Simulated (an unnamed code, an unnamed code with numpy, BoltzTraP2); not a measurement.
# Band extrema and thermoelectric coefficients of SnS, part 3 of 3

Aim: where do the bands of SnS have their extrema, how heavy are electrons and holes, and what Seebeck coefficient follows?

unnamed code; DFT PBEsol, scalar-relativistic, plane waves, PAW.

So far. Step 7 (Effective masses): The refined gap is 0.666 eV, 242 meV under the value on the ground-state mesh, which misses an extremum. Step 8 (Boltzmann transport at constant relaxation time): The thermal density-of-states mass of electrons, 0.27 mₑ, differs from 0.37 mₑ from the curvature and the valley count: the parabola holds only over less than kT, as along a flat, narrow band, or the sum near the edge is coarse.

## Step 9: BoltzTraP2 (continued)

Resolved: 1.6 or more steps of the interpolation mesh to the thermal or Fermi wavevector, and some 400 points in the thermal shell; interpolated between the rows of .condtens and .halltens to the stated doping. Transport, by row:

| T (K) | doping (cm^-3, + holes) | mu - E_VBM (eV) | S x (uV/K) | S y (uV/K) | S z (uV/K) | sigma/tau x (1/(Ω m s)) | sigma/tau y (1/(Ω m s)) | sigma/tau z (1/(Ω m s)) | kappa_e/tau x (W/(m K s)) | kappa_e/tau y (W/(m K s)) | kappa_e/tau z (W/(m K s)) | R_H xyz, B along z (cm³/C) | resolved by the mesh |
| --- | --- | --- | --- | --- | --- | --- | --- | --- | --- | --- | --- | --- | --- |
| 300 | -1.00e21 | 1.085 | -54.8 | -43.2 | -36.5 | 1.23e20 | 6.48e19 | 6.11e19 | 1.03e15 | 4.57e14 | 4.57e14 | -0.0051 | no |
| 300 | -3.00e20 | 0.9518 | -90.6 | -45.7 | -64.4 | 5.09e19 | 3.24e19 | 2.34e19 | 2.33e14 | 2.23e14 | 1.84e14 | -0.0121 | no |
| 300 | -1.00e20 | 0.8554 | -178.5 | -61.4 | -72.6 | 6.49e18 | 1.47e19 | 1.01e19 | 8.32e13 | 1.26e14 | 7.75e13 | -0.0557 | no |
| 300 | -3.00e19 | 0.7644 | -144.6 | -101.6 | -95.3 | 1.53e18 | 6.90e18 | 3.86e18 | 1.64e13 | 3.73e13 | 2.63e13 | -0.196 | no |
| 300 | -1.00e19 | 0.7102 | -196.9 | -162.7 | -176.1 | 5.07e17 | 2.53e18 | 1.46e18 | 4.32e12 | 1.58e13 | 7.03e12 | -0.594 | no |
| 300 | -1.00e18 | 0.6373 | -374.3 | -333.4 | -389.4 | 5.14e16 | 3.00e17 | 1.32e17 | 3.95e11 | 1.65e12 | 5.25e11 | -5.3 | no |
| 300 | 1.00e18 | 0.0576 | 543.7 | 544.2 | 510.6 | 1.14e16 | 1.18e17 | 4.34e16 | 8.39e10 | 4.72e11 | 2.86e11 | 6.41 | no |
| 300 | 1.00e19 | -0.004 | 351 | 342.7 | 320.7 | 1.14e17 | 1.21e18 | 4.19e17 | 8.23e11 | 4.97e12 | 2.73e12 | 0.616 | no |
| 300 | 3.00e19 | -0.0365 | 265.5 | 244 | 238.8 | 3.38e17 | 3.70e18 | 1.19e18 | 2.41e12 | 1.62e13 | 7.63e12 | 0.195 | no |
| 300 | 1.00e20 | -0.0802 | 181.3 | 141.2 | 159 | 1.12e18 | 1.16e19 | 3.64e18 | 8.12e12 | 6.32e13 | 2.36e13 | 0.058 | no |
| 300 | 3.00e20 | -0.1437 | 122.3 | 91.8 | 98.9 | 3.79e18 | 2.91e19 | 1.06e19 | 2.69e13 | 1.89e14 | 7.33e13 | 0.0195 | no |
| 300 | 1.00e21 | -0.2937 | 44.6 | 33.6 | 37.7 | 1.88e19 | 7.48e19 | 4.01e19 | 1.34e14 | 5.64e14 | 2.83e14 | 0.00462 | no |
| 600 | -1.00e21 | 1.07 | -90.9 | -68.3 | -75.3 | 1.29e20 | 6.25e19 | 5.92e19 | 1.73e15 | 8.73e14 | 7.76e14 | -0.0049 | no |
| 600 | -3.00e20 | 0.9247 | -157.5 | -92.6 | -117 | 4.12e19 | 2.87e19 | 2.25e19 | 4.79e14 | 4.09e14 | 3.32e14 | -0.0135 | no |
| 600 | -1.00e20 | 0.8202 | -252.7 | -122.3 | -148 | 1.02e19 | 1.36e19 | 9.17e18 | 1.51e14 | 1.95e14 | 1.46e14 | -0.0412 | no |
| 600 | -3.00e19 | 0.7249 | -330.9 | -183.2 | -204.6 | 2.37e18 | 5.28e18 | 3.24e18 | 5.03e13 | 6.63e13 | 4.87e13 | -0.149 | no |
| 600 | -1.00e19 | 0.6548 | -407.8 | -262.1 | -284.6 | 7.27e17 | 1.95e18 | 1.15e18 | 1.72e13 | 2.31e13 | 1.60e13 | -0.462 | no |
| 600 | -1.00e18 | 0.5289 | -594.7 | -449.7 | -476.9 | 7.02e16 | 2.07e17 | 1.18e17 | 1.79e12 | 2.72e12 | 1.68e12 | -4.63 | no |
| 600 | 1.00e18 | 0.2101 | 641.4 | 603.9 | 617.8 | 1.32e16 | 1.06e17 | 3.84e16 | 4.48e11 | 1.61e12 | 8.44e11 | 5.25 | yes |
| 600 | 1.00e19 | 0.0899 | 463.7 | 412.6 | 431.5 | 1.31e17 | 1.05e18 | 3.79e17 | 1.74e12 | 9.39e12 | 4.42e12 | 0.543 | yes |
| 600 | 3.00e19 | 0.0303 | 370.8 | 318.7 | 339.4 | 3.96e17 | 3.12e18 | 1.13e18 | 5.16e12 | 2.82e13 | 1.31e13 | 0.18 | yes |
| 600 | 1.00e20 | -0.0417 | 271.6 | 218.1 | 242.4 | 1.36e18 | 1.01e19 | 3.72e18 | 1.74e13 | 9.57e13 | 4.30e13 | 0.053 | yes |
| 600 | 3.00e20 | -0.1264 | 183.8 | 133.2 | 159.5 | 4.50e18 | 2.81e19 | 1.13e19 | 5.60e13 | 2.87e14 | 1.30e14 | 0.0168 | no |
| 600 | 1.00e21 | -0.2808 | 92.9 | 60.6 | 75.6 | 1.82e19 | 7.35e19 | 3.81e19 | 2.47e14 | 9.61e14 | 4.74e14 | 0.00426 | yes |
| 900 | -1.00e21 | 1.046 | -121.8 | -95.5 | -105.7 | 1.23e20 | 5.94e19 | 5.54e19 | 2.15e15 | 1.17e15 | 1.03e15 | -0.00483 | no |
| 900 | -3.00e20 | 0.8848 | -205.8 | -137.1 | -162 | 3.81e19 | 2.55e19 | 2.06e19 | 6.54e14 | 5.24e14 | 4.23e14 | -0.0143 | no |
| 900 | -1.00e20 | 0.7661 | -297.6 | -186.6 | -216.5 | 1.14e19 | 1.10e19 | 8.00e18 | 2.14e14 | 2.26e14 | 1.78e14 | -0.0406 | no |
| 900 | -3.00e19 | 0.6546 | -397.4 | -263 | -294.2 | 3.11e18 | 3.91e18 | 2.65e18 | 6.69e13 | 8.03e13 | 6.12e13 | -0.134 | yes |
| 900 | -1.00e19 | 0.5635 | -487.1 | -340.5 | -374.8 | 1.01e18 | 1.41e18 | 9.26e17 | 2.53e13 | 3.87e13 | 2.59e13 | -0.395 | yes |
| 900 | -1.00e18 | 0.4196 | -567 | -262 | -365 | 1.71e17 | 2.92e17 | 1.76e17 | 1.94e13 | 6.48e13 | 3.23e13 | -1.77 | no |
| 900 | 1.00e18 | 0.3451 | -330.1 | 164.6 | 22.9 | 8.65e16 | 2.42e17 | 1.20e17 | 3.26e13 | 7.62e13 | 4.44e13 | -1.17 | no |
| 900 | 1.00e19 | 0.2033 | 428.3 | 438.6 | 452 | 1.60e17 | 9.38e17 | 3.82e17 | 1.95e13 | 3.11e13 | 1.92e13 | 0.409 | yes |
| 900 | 3.00e19 | 0.1165 | 412.9 | 362 | 386.9 | 4.51e17 | 2.73e18 | 1.11e18 | 1.42e13 | 4.27e13 | 2.18e13 | 0.16 | yes |
| 900 | 1.00e20 | 0.0153 | 319.9 | 262.3 | 289 | 1.52e18 | 8.87e18 | 3.67e18 | 3.00e13 | 1.24e14 | 5.90e13 | 0.0482 | yes |
| 900 | 3.00e20 | -0.0921 | 229.1 | 173.8 | 200 | 4.80e18 | 2.50e19 | 1.10e19 | 9.05e13 | 3.70e14 | 1.75e14 | 0.0155 | yes |
| 900 | 1.00e21 | -0.2547 | 138.5 | 93.6 | 111.6 | 1.73e19 | 6.71e19 | 3.45e19 | 3.48e14 | 1.21e15 | 5.99e14 | 0.0041 | yes |

Where its mesh resolves the carriers it lies within 1 µV/K of the own sums, in the mean over directions.

## Step 10: Transport again, with the gap or the interpolation changed

A gap that is too small overstates the minority carriers when hot, so the conduction bands are shifted up rigidly.

This step: DFT PBEsol, scalar-relativistic, plane waves, PAW (unnamed code with numpy post-processing).

This step gave:

| Quantity | Value |
| --- | --- |
| gap used | 1.16 eV |

Mean of the diagonal. Seebeck coefficient against n-type doping:

| n-type doping (cm^-3) | 300 K (μV/K) | 600 K (μV/K) | 900 K (μV/K) |
| --- | --- | --- | --- |
| 1.0e17 | -556 | -705 | -697 |
| 1.0e18 | -360 | -508 | -600 |
| 3.0e18 | -270 | -415 | -507 |
| 1.0e19 | - | -318 | -406 |
| 3.0e19 | - | -238 | -318 |
| 1.0e20 | -92.2 | -171 | -233 |
| 3.0e20 | -67.7 | -124 | -168 |
| 1.0e21 | -40.4 | -76.6 | -107 |

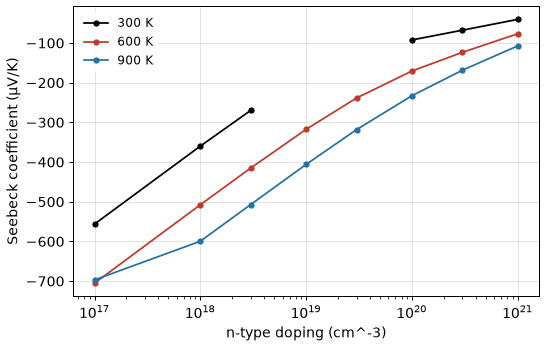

Seebeck coefficient, plotted against n-type doping.

Mean of the diagonal. Seebeck coefficient against p-type doping:

| p-type doping (cm^-3) | 300 K (μV/K) | 600 K (μV/K) | 900 K (μV/K) |
| --- | --- | --- | --- |
| 1.0e17 | 729 | 833 | 312 |
| 1.0e18 | 531 | 635 | 673 |
| 3.0e18 | 437 | 540 | 589 |
| 1.0e19 | 337 | 437 | 487 |
| 3.0e19 | 250 | 344 | 393 |
| 1.0e20 | 166 | 245 | 291 |
| 3.0e20 | 100 | 159 | 201 |
| 1.0e21 | 37.3 | 76 | 114 |

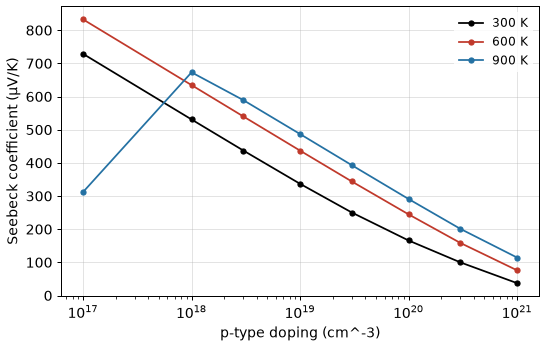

Seebeck coefficient against p-type doping.

Settings: bands on 6×12×12 points, 1264 star functions (5 a point), sums on 28×81×72; conduction bands shifted by 0.49 eV, to a gap of 1.16 eV (a typed value near the measured gaps).

For p-type 1e18 cm⁻³ at 900 K the Seebeck coefficient goes from -50 to 673 µV/K.

## Step 11: What came out

```yaml
gap: 0.666 eV, indirect
valence_band_maximum: Γ–Z at 0.89
conduction_band_minimum: Γ–Y at 0.65
electron_masses_m: 0.107, 0.185, 0.646
electron_valleys: 2
hole_masses_m: 0.171, 0.235, 2.55
hole_valleys: 2
seebeck_coefficient_at_300_k_p_type_1e19_cm_minus3_x_y_z: 352, 334, 325 µV/K
```

SnS has an indirect gap of 0.67 eV at this level, from Γ–Z at 0.89 to Γ–Y at 0.65, with conductivity masses of 0.18 mₑ (from the curvature) for electrons and 0.29 mₑ for holes. The conduction valley is strongly anisotropic: its heaviest mass is 6.0 times its lightest. A second conduction valley lies only 0.183 eV higher and fills at high doping or temperature. At 1e20 cm⁻³ and 300 K the power factor over τ is larger for holes, by a factor of 1.3; equal relaxation times are assumed, which favours heavy bands. At low doping and high temperature, carriers excited across this gap cut the Seebeck coefficient and raise the Lorenz number. BoltzTraP2 and the finer own interpolation differ by 1 µV/K in the median over 12 shared points, 1 at most. Between 1e17 and 1e18 cm⁻³ the Seebeck coefficient of holes falls by 198 µV/K, the (k/e) ln 10 = 198 µV/K a decade of a non-degenerate gas. Semilocal functionals usually give gaps that are too small, and light masses that are too light along with them. Spin–orbit coupling is left out, which can shift and split bands of the heavier elements. The cell is held at the given size, where this functional leaves a pressure of -1.1 GPa; gaps, masses and elastic constants belong to that cell. Principal masses come from a fit over all directions and scatter against single directions by up to about 15 % where the bands are not parabolic.

Calculation against experiment:

| quantity | measured | PBEsol |
| --- | --- | --- |
| band gap (least gap) (eV) | 1.09 | 0.67 (-0.42 eV) |

Measured values from arxiv:2409.17412 (2024).

How well it matches: The band gap is off by -0.42 eV. An optical gap can lie under the band gap by the exciton's binding. Spin-orbit coupling, left out here, can change the gap with such heavy elements. Zero-point and thermal motion shift the measured gap.

Wall times in the study that this comes from, which may hold more runs than are used here (PBEsol, SnS, 8 atoms), all on 4 threads of Arm Neoverse N1, shared host:

| program | run | k-mesh | cutoff | dense mesh | wall time |
| --- | --- | --- | --- | --- | --- |
| unnamed code | relaxation of atoms | 4×8×6 | 420 eV | – | 1.7 min |
| unnamed code | SCF, dense-mesh levels and bands, from a saved state | 4×8×6 | 420 eV | 6×12×12 | 69 s |
| BoltzTraP2 | BoltzTraP2 interpolation and integration | – | – | 6×12×12 | 6.3 s |

[Launcher and loader lines and one remark on files are left out of these logs.]

[Logs are printed without paths, hosts, clocks, repeated set-up lines and the standing remarks that a program may print on its own settings, such as how far it seeks lower states.]

[Hosts, paths, dates, database ids (printed as entryN), source tags and the programs' standing remarks are cut or masked in the printed files.]
